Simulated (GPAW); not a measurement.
# Energy-loss spectra of PbSe (Clausthalite) at finite momentum

What would EELS show for PbSe (Clausthalite) at finite q?

Calculated with GPAW 26.7.0; DFT, PBE, plane-wave PAW (GPAW data sets), scalar-relativistic, RPA, finite momentum transfer.

### 1. Set-up

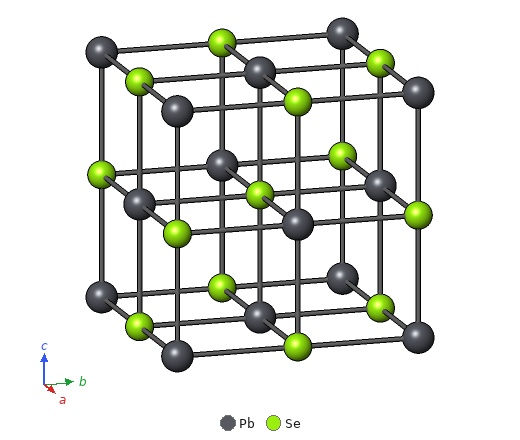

The starting structure, seen slightly off an axis (lead dark grey, selenium green). This picture shows the conventional cell, with its axes. Some periodic images of atoms are drawn too.

### 2. Ground state

First the ground state: is it a metal or has it a gap?

This step: DFT, PBE, plane-wave PAW (GPAW data sets), scalar-relativistic, ground state (GPAW 26.7.0).

gs.py

```python
from ase import Atoms
from ase.dft.bandgap import bandgap
from gpaw import GPAW, PW, FermiDirac

atoms = Atoms(['Pb', 'Se'],
              cell=[[0.000000000000, 3.060650000000, 3.060650000000],
                    [3.060650000000, 0.000000000000, 3.060650000000],
                    [3.060650000000, 3.060650000000, 0.000000000000]],
              scaled_positions=[[0.000000000000, 0.000000000000, 0.000000000000],
                                [0.500000000000, 0.500000000000, 0.500000000000]],
              pbc=[True, True, True])
atoms.calc = GPAW(mode=PW(500), xc='PBE', kpts={'size': (6, 6, 6), 'gamma': True},
                  occupations=FermiDirac(0.05), maxiter=150, txt='gs.txt')
print('energy (eV)', atoms.get_potential_energy())
print('Fermi level (eV)', atoms.calc.get_fermi_level())
print('valence electrons', atoms.calc.get_number_of_electrons())
print('gap (eV)', bandgap(atoms.calc, output=None)[0])
print('direct gap (eV)', bandgap(atoms.calc, direct=True, output=None)[0])
atoms.calc.write('gs.gpw')
```

Launch:

```sh
$ OMP_NUM_THREADS=1 python gs.py
```

Numbers of over 12 decimals in the logs are rounded to 6 here.

The program printed:

```text
__  _  _
 | _ |_)|_||  |
 |__||  | ||/\| - 26.7.0

Versions:
  Python: 3.12.14
  ASE:    3.29.0
  Numpy:  2.5.5
  Scipy:  1.18.1
  Libxc:  7.0.0

Input parameters:
  mode=PW(ecut=500.0),
  kpts=MonkhorstPack(size=(6, 6, 6), gamma=True),
  maxiter=150,
  occupations=Occupations(name='fermi-dirac', width=0.05, fixmagmom=False),
  xc=XC(name='PBE')

Diagonalizing LCAO Hamiltonian
Converting LCAO to pw mode

[...]
|          2 |       -10.720 |     2.000 |
|          3 |       -10.720 |     2.000 |
[...]
|         11 |        10.792 |     0.000 |
|         12 |        10.792 |     0.000 |

Gap: 0.244 eV
Transition (v -> c):
  (s=0, k=15, n=9, [0.50, 0.50, 0.50]) -> (s=0, k=15, n=10, [0.50, 0.50, 0.50])
No difference between direct/indirect transitions

--- standard output ---
energy (eV) -8.396356
Fermi level (eV) 6.261444
valence electrons 20.0
gap (eV) 0.243829
direct gap (eV) 0.243829
[key lines of the parts left out:]
Converged in 8 steps
Free energy:      -8.396874
dipole moment: (-25.873335, -25.873335, -25.873335)  # |e|*Ang
```

It took 7.4 s on 1 thread of Arm Neoverse V1, shared host; peak memory 0.14 GiB.

This step gave:

```
energy                 : -8.396 eV
Fermi energy           : 6.261 eV
gap on the k-mesh      : 0.2438 eV
direct gap on the mesh : 0.2438 eV
electrons              : 20
```

There is a gap, 0.24 eV on this mesh (points off the mesh can give less).

### 3. Bands for the response

The response needs many more empty bands than the density does.

This step: DFT, PBE, plane-wave PAW (GPAW data sets), scalar-relativistic, bands at fixed density (GPAW 26.7.0).

nscf.py

```python
from ase.dft.bandgap import bandgap
from gpaw import GPAW, FermiDirac

calc = GPAW('gs.gpw').fixed_density(kpts={'size': (10, 10, 10), 'gamma': True}, nbands=45, convergence={'bands': 39},
                                    occupations=FermiDirac(0.001), txt='nscf.txt')
print('gap (eV)', bandgap(calc, output=None)[0])
print('direct gap (eV)', bandgap(calc, direct=True, output=None)[0])
print('top band over the Fermi level (eV)', min(calc.get_eigenvalues(kpt=k)[38] for k in range(len(calc.get_ibz_k_points()))) - calc.get_fermi_level())
calc.write('full.gpw', mode='all')
```

Launch:

```sh
$ OMP_NUM_THREADS=1 python nscf.py
```

The program printed:

```text
Diagonalizing LCAO Hamiltonian
Converting LCAO to pw mode
convergence criteria:
- Maximum integral of absolute [eigenst]ate change: 4e-08 eV^2 / valence electron
maximum number of iterations: 150

SCF iterations
|iter     |      energy | eigst |  dens |
|iter:   1||             | +3.66 |       |
|iter:   2||             | +2.27 |       |
|iter:   3||             | +1.38 |       |
[...]
|iter:  16||             | -6.99 |       |
|iter:  17||             | -7.31 |       |
|iter:  18||             | -7.61c|       |
SCF steps: 18
  __  _  _
 | _ |_)|_||  |
 |__||  | ||/\| - 26.7.0

Versions:
  Python: 3.12.14
  ASE:    3.29.0
  Numpy:  2.5.5
  Scipy:  1.18.1
  Libxc:  7.0.0

Input parameters:
  mode=PW(ecut=500.0),
  convergence={'bands': 39},
  gpts=array([24, 24, 24]),
  kpts=MonkhorstPack(size=(10, 10, 10), gamma=True),
  maxiter=150,
  nbands=45,
  occupations=Occupations(name='fermi-dirac', width=0.001, fixmagmom=False),
  parallel={},
  xc=XC(name='PBE')

--- standard output ---
gap (eV) 0.243829
direct gap (eV) 0.243829
top band over the Fermi level (eV) 29.402686
```

It took 1.8 min on 1 thread; peak memory 0.21 GiB.

### 4. Loss at finite momentum

At finite momentum transfer the loss function −Im 1/ε shows plasmons and single-particle transitions.

This step: DFT, PBE, plane-wave PAW (GPAW data sets), scalar-relativistic, RPA, finite momentum transfer (GPAW 26.7.0).

eels.py

```python
import numpy as np
from gpaw.response.df import DielectricFunction

df = DielectricFunction('full.gpw', frequencies={'type': 'nonlinear', 'domega0': 0.03, 'omega2': 8},
                        ecut=60,
                        eta=0.1,
                        nbands=39,
                        txt='df.txt')
for i, q_c in enumerate([[0.1000000000, 0.0000000000, 0.0000000000], [0.2000000000, 0.0000000000, 0.0000000000], [0.5000000000, 0.0000000000, 0.0000000000]]):
    df.get_eels_spectrum(xc='RPA', q_c=np.array(q_c), filename=f'eels_{i}.csv')
```

Launch:

```sh
$ OMP_NUM_THREADS=1 python eels.py
```

The program printed:

```text
Using integrator: PointIntegrator
NonLinearFrequencyDescriptor(from 0.000 to 49.845 eV, 465 points)
Nonperiodic BCs:  [False False False]
Using integrator: PointIntegrator
NonLinearFrequencyDescriptor(from 0.000 to 49.845 eV, 465 points)
Nonperiodic BCs:  [False False False]

Calculating chi0 body with:
    Ground state adapter containing:
    Number of spins: 1
    Number of kpoints: 1000
    Number of irreducible kpoints: 47
    Number of completely occupied states: 10
    Number of partially occupied states: 10

    Linear response parametrization:
    q_c: [0.1, 0.0, 0.0]
    Number of frequency points: 465
    Planewave cutoff: 60.0
    Number of bands: 39
    Number of planewaves: 59
    Broadening (eta): 0.1

Integrating chi0 body.

Symmetries of q_c:
    Direct symmetries (Uq -> q): 6
    Indirect symmetries (TUq -> q): 0
In total 6 allowed symmetries.

220 groups of equivalent kpoints. 78.0% reduction.

Integral kind: spectral function
```

Elapsed: 52 s, on 1 thread; peak memory 0.33 GiB.

This step gave:

```
centre of weight of the strongest loss peak in the window : 15.05 eV
```

The loss function −Im 1/ε(q,E) has structure finer than the step of the table below, so its rows give means over 2 eV, whole bins alone (the curve runs from 0 to 29.3 eV). Peaks (eV: height): q = 0.18 Å⁻¹ 15.1: 2.61, 19.8: 1.15, 21.6: 1.24; q = 0.36 Å⁻¹ 8.6: 0.779, 15.1: 2.01, 19.8: 1.19, 21.6: 1.31; q = 0.89 Å⁻¹ 9.2: 0.787, 22.3: 1.72.

The momentum lies along (-0.58, 0.58, 0.58); shown as far as the bands summed reach, 29 eV; sum at mesh points, not converged in k. Loss function −Im 1/ε(q,E) against energy loss; means over each step:

```tsv
energy loss (eV)	q = 0.18 Å⁻¹	q = 0.36 Å⁻¹	q = 0.89 Å⁻¹
2	0.0174	0.0153	0.00726
4	0.0627	0.0425	0.0346
6	0.229	0.160	0.105
8	0.422	0.508	0.310
10	0.569	0.555	0.565
12	0.869	0.779	0.483
14	1.59	1.32	0.612
16	1.63	1.62	0.776
18	0.662	0.752	0.826
20	0.949	0.953	1.05
22	1.05	1.16	1.47
24	0.582	0.624	0.948
26	0.441	0.451	0.584
28	0.537	0.517	0.547
```

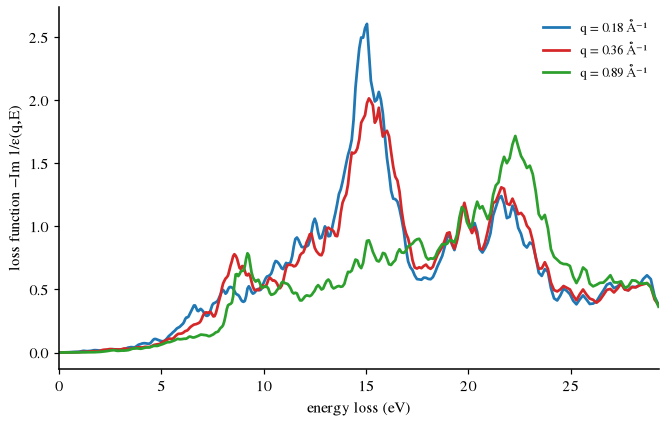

Loss function −Im 1/ε(q,E), plotted against energy loss.

### 5. Outcome

```yaml
centre_of_weight_of_the_strongest_loss_peak_in_the_window: 15.0 eV
```

In words: At q = 0.18 Å⁻¹ the loss function has distinct maxima near 12.5 eV, 15.0 eV, 19.8 eV and 21.6 eV. Heights and fine structure depend on the k-mesh and the broadening typed. Spin-orbit coupling is left out although heavy atoms are present. The window ends at 29 eV, and stronger loss can lie above it. Excitons are missing, and the PBE gap sets the onset of loss too low as a rule.

[Machine, clock and banner lines and Python warnings are left out of the logs.]

[Logs are printed without paths, hosts, clocks, repeated set-up lines and the standing remarks that a program may print on its own settings, such as how far it seeks lower states.]

[Hosts, paths, dates, database ids (printed as entryN), source tags and the programs' standing remarks are cut or masked in the printed files.]
